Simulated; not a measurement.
# CuH₄+ (triplet): one geometry, many settings

Aim: run CuH₄+ (triplet) at one geometry under a spread of methods and options, and see what each costs and gives.

Program: an electronic-structure code, Gaussian basis. Level of theory: the settings change from run to run. These are calculated values, not measurements.

25 further runs of the same task are left out: 5 for a known fault of the program, 11 that didn't finish, 9 set aside as unsound or not needed.

### Step 1. What is computed

The geometry is a PBE0/def2-TZVP stationary point (not a proven minimum) of the parent state, kept for this charge and spin.

5 atoms, charge 1, spin multiplicity 3.

Atoms are counted from 1 here; the program's logs count them from 0.

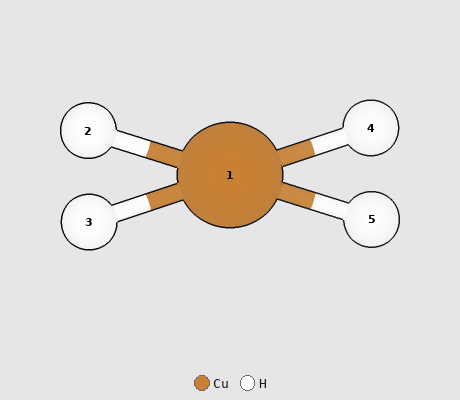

The geometry (copper orange, hydrogen white); atoms are numbered from 1 in the order of the file.

Geometry (Å):

```xyz
5

Cu    0.0000    0.0000    0.0000
H     0.0000    0.4816    1.4964
H     0.0000   -0.4816    1.4964
H     0.0000    0.4816   -1.4964
H     0.0000   -0.4816   -1.4964
```

### Step 2. MP2 on UHF/def2-mTZVP

Contents of in.yaml:

```yaml
crystal:
  periodic: [false, false, false]
  atoms:
    - {symbol: Cu, position_ang: [0.000000, 0.000000, 0.000000]}
    - {symbol: H, position_ang: [0.000000, 0.481552, 1.496401]}
    - {symbol: H, position_ang: [0.000000, -0.481552, 1.496401]}
    - {symbol: H, position_ang: [0.000000, 0.481552, -1.496401]}
    - {symbol: H, position_ang: [0.000000, -0.481552, -1.496401]}
basis:
  gaussian: {orbitals: def2-mTZVP}
total_charge: 1
magnetization: {spin_polarized: true, initial_magnetization: 2}
correlation: {method: mp2, electrons: valence}
```

Command:

```
> dft run in.yaml --threads 1 --pin off --events-out ev --progress --plain --max-ram 2393MiB
```

The program printed:

```text
Functional definition: HF
  name "HF"
  cite "Fock, Z. Phys. 61, 126 (1930) doi:10.1007/BF01340294"
  parent pbe
  exchange = exact_x
  correlation = 0
515 factors; integrals over basis functions are off by at most 8.2e-4 eV
mean field evaluation 1: about -44621.8403 eV, gradient 1.1e2 eV
mean field evaluation 2: about -44622.3088 eV, gradient 1.0e2 eV
mean field evaluation 4: about -44640.0320 eV, gradient 1.6e1 eV
mean field evaluation 8: about -44640.9092 eV, gradient 7.8e-1 eV
mean field evaluation 16: about -44640.9271 eV, gradient 1.2e-3 eV
mean field evaluation 32: about -44647.4753 eV, gradient 4.4e-4 eV
mean field evaluation 64: about -44644.5696 eV, gradient 1.6e-6 eV
mean field evaluation 96: about -44644.0040 eV, gradient 1.1e-4 eV
mean field evaluation 128: about -44644.3215 eV, gradient 4.9e-1 eV
mean field evaluation 160: about -44647.4742 eV, gradient 2.2e-1 eV
mean field evaluation 192: about -44635.7271 eV, gradient 3.7e1 eV
mean field evaluation 224: about -44643.4536 eV, gradient 6.9e0 eV
mean field evaluation 256: about -44646.8358 eV, gradient 2.5e0 eV
mean field evaluation 288: about -44647.4121 eV, gradient 1.1e-1 eV
mean field -44647.47531150 eV, -1640.7644545518 hartree, gradient 3.8e-7 eV, S^2 2.007574; 19 other end points of the search recorded, 0 dependent functions left out
5 core orbitals not correlated: weight in the atoms' cores, before any rotation towards them, 1.000 or more for the frozen orbitals, at most 0.000 for the correlated occupied ones
reference -44647.47531150 eV, -1640.7644545518 hartree; 12, 10 occupied and 28, 30 virtual orbitals, 515 factors
second order -12.26446782 eV of doubles, -0.00000000 eV of singles
Total energy: -44659.73977931 eV, -1641.2151654308 hartree
```

It took 3.5 s on 1 thread of Arm Neoverse V2, shared host.

From the report: ⟨S²⟩ of the determinant 2.008 (pure triplet: 2.00).

### Step 3. HF/def2-SVP

Edit in.yaml of step 2 so:

```diff
@@ -9,5 +9,7 @@
 basis:
-  gaussian: {orbitals: def2-mTZVP}
+  gaussian: {orbitals: def2-SVP}
 total_charge: 1
-magnetization: {spin_polarized: true, initial_magnetization: 2}
-correlation: {method: mp2, electrons: valence}
+magnetization: {spin_polarized: false, initial_magnetization: 2}
+hamiltonian: {xc: hf}
+accuracy: high
+output: {forces: true, orbitals: {seedname: orbitals}}
```

The command is unchanged.

The program printed, cut to the lines that bear on the results:

```text
Functional definition: HF
  name "HF"
  cite "Fock, Z. Phys. 61, 126 (1930) doi:10.1007/BF01340294"
  parent pbe
[...]
1127 factors; integrals over basis functions are off by at most 4.5e-9 eV
[...]
mean field -44641.53160247 eV, -1640.5460272740 hartree, gradient 7.2e-10 eV, S^2 2.000000; 9 other end points of the search recorded, 0 dependent functions left out
[...]
reference -44641.53160247 eV, -1640.5460272740 hartree; 17, 15 occupied and 34, 36 virtual orbitals, 1127 factors
Total energy: -44641.53160247 eV, -1640.5460272740 hartree
Atom 0 at     0.000000     0.000000     0.000000 Å, force     0.000000     0.000000     0.000000 eV/Å
Atom 1 at     0.000000     0.481552     1.496401 Å, force    -0.000000    -0.983720     1.246207 eV/Å
Atom 2 at     0.000000    -0.481552     1.496401 Å, force     0.000000     0.983720     1.246207 eV/Å
Atom 3 at     0.000000     0.481552    -1.496401 Å, force    -0.000000    -0.983720    -1.246207 eV/Å
Atom 4 at     0.000000    -0.481552    -1.496401 Å, force     0.000000     0.983720    -1.246207 eV/Å
Dipole moment:     0.000000    -0.000000    -0.000000 e Å
```

It took 4.5 s on 1 thread of Arm Neoverse V2, shared host.

### Step 4. BCCD/6-31G*

Edit in.yaml of step 3 so:

```diff
@@ -9,7 +9,6 @@
 basis:
-  gaussian: {orbitals: def2-SVP}
+  gaussian: {orbitals: "6-31G*"}
 total_charge: 1
-magnetization: {spin_polarized: false, initial_magnetization: 2}
-hamiltonian: {xc: hf}
-accuracy: high
-output: {forces: true, orbitals: {seedname: orbitals}}
+magnetization: {spin_polarized: true, initial_magnetization: 2}
+hamiltonian: {xc: {name: r2SCAN}}
+correlation: {method: bccd, electrons: outside_noble_gas}
```

Launched as before.

The program printed, cut to the lines that bear on the results:

```text
Functional definition: r2SCAN
  name "r2SCAN"
  cite "Furness, Kaplan, Ning, Perdew & Sun, J. Phys. Chem. Lett. 11, 8208 (2020) doi:10.1021/acs.jpclett.0c02405"
  cite "Furness, Kaplan, Ning, Perdew & Sun, J. Phys. Chem. Lett. 11, 9248 (2020) doi:10.1021/acs.jpclett.0c03077"
  parent r2scan
[...]
454 factors; integrals over basis functions are off by at most 6.3e-4 eV
[...]
mean field -44683.05292561 eV, -1642.0719077551 hartree, gradient 6.0e-7 eV, S^2 2.001699; 10 other end points of the search recorded, 0 dependent functions left out
9 core orbitals not correlated: weight in the atoms' cores, before any rotation towards them, 1.000 or more for the frozen orbitals, at most 0.000 for the correlated occupied ones
reference -44639.25686554 eV, -1640.4624322337 hartree; 8, 6 occupied and 27, 29 virtual orbitals, 454 factors
second order -7.94317540 eV of doubles, -0.48464703 eV of singles
cycle   1  -7.24209318 eV  change     1.2e0 eV  update   1.0e-1
[...]
cycle  20  -7.78437149 eV  change    7.9e-6 eV  update   6.8e-6
Total energy: -44647.04123704 eV, -1640.7485026097 hartree
```

Wall time 19 s (1 thread of Arm Neoverse V2, shared host).

From the report: ⟨S²⟩ of the determinant 2.002 (pure triplet: 2.00); correlation -7.7844 eV; largest double amplitude 0.06.

### Step 5. HF/def2-mTZVP

Edit in.yaml of step 4 so:

```diff
@@ -9,6 +9,6 @@
 basis:
-  gaussian: {orbitals: "6-31G*"}
+  gaussian: {orbitals: def2-mTZVP, point_charges: [{charge: 0.50, position_ang: [4.495, 0.617, 0.298]}]}
 total_charge: 1
-magnetization: {spin_polarized: true, initial_magnetization: 2}
-hamiltonian: {xc: {name: r2SCAN}}
-correlation: {method: bccd, electrons: outside_noble_gas}
+magnetization: {spin_polarized: false, initial_magnetization: 2}
+hamiltonian: {xc: hf}
+output: {orbitals: {seedname: orbitals}}
```

Launched as before.

The program printed, cut to the lines that bear on the results:

```text
Functional definition: HF
  name "HF"
  cite "Fock, Z. Phys. 61, 126 (1930) doi:10.1007/BF01340294"
  parent pbe
[...]
515 factors; integrals over basis functions are off by at most 8.2e-4 eV
[...]
mean field -44645.81721479 eV, -1640.7035206217 hartree, gradient 9.2e-6 eV, S^2 2.000000; 6 other end points of the search recorded, 0 dependent functions left out
reference -44645.81721479 eV, -1640.7035206217 hartree; 17, 15 occupied and 28, 30 virtual orbitals, 515 factors
Total energy: -44645.81721479 eV, -1640.7035206217 hartree
```

It took 1.8 s on 1 thread of Arm Neoverse V2, shared host.

### Step 6. MP2 on ROHF/def2-SVP

Edit in.yaml of step 5 so:

```diff
@@ -9,6 +9,6 @@
 basis:
-  gaussian: {orbitals: def2-mTZVP, point_charges: [{charge: 0.50, position_ang: [4.495, 0.617, 0.298]}]}
+  gaussian: {orbitals: def2-SVP}
 total_charge: 1
 magnetization: {spin_polarized: false, initial_magnetization: 2}
-hamiltonian: {xc: hf}
-output: {orbitals: {seedname: orbitals}}
+hamiltonian: {pseudopotentials: {relativity: scalar}}
+correlation: {method: mp2, electrons: outside_noble_gas}
```

The command is unchanged.

The program printed, cut to the lines that bear on the results:

```text
Functional definition: HF
  name "HF"
  cite "Fock, Z. Phys. 61, 126 (1930) doi:10.1007/BF01340294"
  parent pbe
[...]
558 factors; integrals over basis functions are off by at most 9.2e-4 eV
[...]
mean field -44953.59529338 eV, -1652.0141563904 hartree, gradient 1.7e-6 eV, S^2 2.000000; 24 other end points of the search recorded, 0 dependent functions left out
[...]
9 core orbitals not correlated: weight in the atoms' cores, before any rotation towards them, 1.000 or more for the frozen orbitals, at most 0.000 for the correlated occupied ones
reference -44953.59529338 eV, -1652.0141563904 hartree; 8, 6 occupied and 34, 36 virtual orbitals, 558 factors
second order -7.49338228 eV of doubles, -0.06001315 eV of singles
Total energy: -44961.14868882 eV, -1652.2917385528 hartree
Relativity: scalar
```

It took 6 s on 1 thread of Arm Neoverse V2, shared host.

### Step 7. BCCD on ROHF/def2-SVP

Edit in.yaml of step 6 so:

```diff
@@ -9,6 +9,6 @@
 basis:
-  gaussian: {orbitals: def2-SVP}
+  gaussian: {orbitals: def2-SVP, fitting: {mean_field: def2-universal-jkfit}}
 total_charge: 1
 magnetization: {spin_polarized: false, initial_magnetization: 2}
-hamiltonian: {pseudopotentials: {relativity: scalar}}
-correlation: {method: mp2, electrons: outside_noble_gas}
+correlation: {method: bccd, electrons: outside_noble_gas}
+accuracy: high
```

Same command.

The program printed, cut to the lines that bear on the results:

```text
Functional definition: HF
  name "HF"
  cite "Fock, Z. Phys. 61, 126 (1930) doi:10.1007/BF01340294"
  parent pbe
[...]
336 factors; integrals over basis functions are off by at most 2.9e-1 eV
[...]
mean field -44641.52941199 eV, -1640.5459467752 hartree, gradient 1.1e-8 eV, S^2 2.000000; 34 other end points of the search recorded, 0 dependent functions left out
[...]
determinant -44641.52941199 eV, -1640.5459467752 hartree, with singles and doubles -44649.47052077 eV, -1640.8377771402 hartree
determinant -44641.01723066 eV, -1640.5271244585 hartree, with singles and doubles -44648.62567839 eV, -1640.8067297552 hartree
determinant -44641.01422204 eV, -1640.5270138939 hartree, with singles and doubles -44648.62643289 eV, -1640.8067574828 hartree
determinant -44640.77044439 eV, -1640.5180552304 hartree, with singles and doubles -44648.34082463 eV, -1640.7962615727 hartree
[...]
determinant -44638.24938015 eV, -1640.4254078283 hartree, with singles and doubles -44645.95479943 eV, -1640.7085767640 hartree
determinant -44638.14622268 eV, -1640.4216168613 hartree, with singles and doubles -44645.82323622 eV, -1640.7037419051 hartree
determinant -44638.06418223 eV, -1640.4186019304 hartree, with singles and doubles -44645.78190347 eV, -1640.7022229545 hartree
determinant -44634.71575881 eV, -1640.2955496393 hartree, with singles and doubles -44645.45887754 eV, -1640.6903519707 hartree
9 core orbitals not correlated: weight in the atoms' cores, before any rotation towards them, 1.000 or more for the frozen orbitals, at most 0.000 for the correlated occupied ones
reference -44641.52941199 eV, -1640.5459467752 hartree; 8, 6 occupied and 34, 36 virtual orbitals, 336 factors
second order -7.50949822 eV of doubles, -0.06002582 eV of singles
cycle   1  -7.86337971 eV  change    7.8e-2 eV  update   1.3e-2
[...]
cycle  35  -7.88511348 eV  change  -5.2e-10 eV  update  6.0e-10
Total energy: -44649.41452548 eV, -1640.8357193511 hartree
```

It took 18 s on 1 thread of Arm Neoverse V2, shared host.

From the report: correlation -7.8851 eV; largest double amplitude 0.05.

### Step 8. CCSD(T) on ROHF/def2-SVP

Edit in.yaml of step 7 so:

```diff
@@ -9,6 +9,6 @@
 basis:
-  gaussian: {orbitals: def2-SVP, fitting: {mean_field: def2-universal-jkfit}}
+  gaussian: {orbitals: def2-SVP}
 total_charge: 1
 magnetization: {spin_polarized: false, initial_magnetization: 2}
-correlation: {method: bccd, electrons: outside_noble_gas}
+correlation: {method: ccsd_t, electrons: outside_noble_gas}
 accuracy: high
```

The command is unchanged.

The program printed, cut to the lines that bear on the results:

```text
Functional definition: HF
  name "HF"
  cite "Fock, Z. Phys. 61, 126 (1930) doi:10.1007/BF01340294"
  parent pbe
[...]
1127 factors; integrals over basis functions are off by at most 4.5e-9 eV
[...]
mean field -44641.53160247 eV, -1640.5460272740 hartree, gradient 7.2e-10 eV, S^2 2.000000; 33 other end points of the search recorded, 0 dependent functions left out
[...]
determinant -44641.53160247 eV, -1640.5460272740 hartree, with singles and doubles -44649.47187736 eV, -1640.8378269940 hartree
determinant -44641.01949085 eV, -1640.5272075189 hartree, with singles and doubles -44648.62718396 eV, -1640.8067850840 hartree
determinant -44641.01649506 eV, -1640.5270974258 hartree, with singles and doubles -44648.62795633 eV, -1640.8068134680 hartree
determinant -44640.77263878 eV, -1640.5181358726 hartree, with singles and doubles -44648.34227380 eV, -1640.7963148287 hartree
[...]
determinant -44638.14839331 eV, -1640.4216966303 hartree, with singles and doubles -44645.82471548 eV, -1640.7037962669 hartree
determinant -44638.06603041 eV, -1640.4186698497 hartree, with singles and doubles -44645.78342115 eV, -1640.7022787284 hartree
determinant -44634.71903888 eV, -1640.2956701797 hartree, with singles and doubles -44645.46037856 eV, -1640.6904071323 hartree
9 core orbitals not correlated: weight in the atoms' cores, before any rotation towards them, 1.000 or more for the frozen orbitals, at most 0.000 for the correlated occupied ones
reference -44641.53160247 eV, -1640.5460272740 hartree; 8, 6 occupied and 34, 36 virtual orbitals, 1127 factors
second order -7.51223481 eV of doubles, -0.06002530 eV of singles
cycle   1  -7.93913074 eV  change    1.1e-3 eV  update   2.3e-3
[...]
cycle  33  -7.94320446 eV  change   7.3e-10 eV  update  4.2e-10
perturbative correction -0.27277909 eV, -0.0100244468 hartree
Total energy: -44649.74758603 eV, -1640.8479591008 hartree
```

Wall time 37 s (1 thread of Arm Neoverse V2, shared host).

From the report: correlation -8.2160 eV; T1 0.037; largest double amplitude 0.06.

### Step 9. The runs in one table

| level | correlated | functions | energy (eV) | time |
| --- | --- | --- | --- | --- |
| MP2 on UHF/def2-mTZVP | valence | 45 | -44659.7398 | 3.5 s |
| HF/def2-SVP |  | 51 | -44641.5316 | 4.5 s |
| BCCD/6-31G* (on r2SCAN orbitals) | outside noble gas | 44 | -44647.0412 | 19 s |
| HF/def2-mTZVP (beside a point charge) |  | 45 | -44645.8172 | 1.8 s |
| MP2 on ROHF/def2-SVP (relativity set) | outside noble gas | 51 | -44961.1487 | 6 s |
| BCCD on ROHF/def2-SVP | outside noble gas | 51 | -44649.4145 | 18 s |
| CCSD(T) on ROHF/def2-SVP | outside noble gas | 51 | -44649.7476 | 37 s |

### Step 10. What came out

| quantity | value |
| --- | --- |
| runs | 7 |
| quickest | HF/def2-mTZVP (beside a point charge), 1.8 s |
| slowest | CCSD(T) on ROHF/def2-SVP, 37 s |

What this shows: Total energies in different bases, with other cores or another treatment of relativity can't be set against each other. CCSD(T) on ROHF/def2-SVP took 20 times as long as HF/def2-mTZVP (beside a point charge); the jobs differ in more than the method.
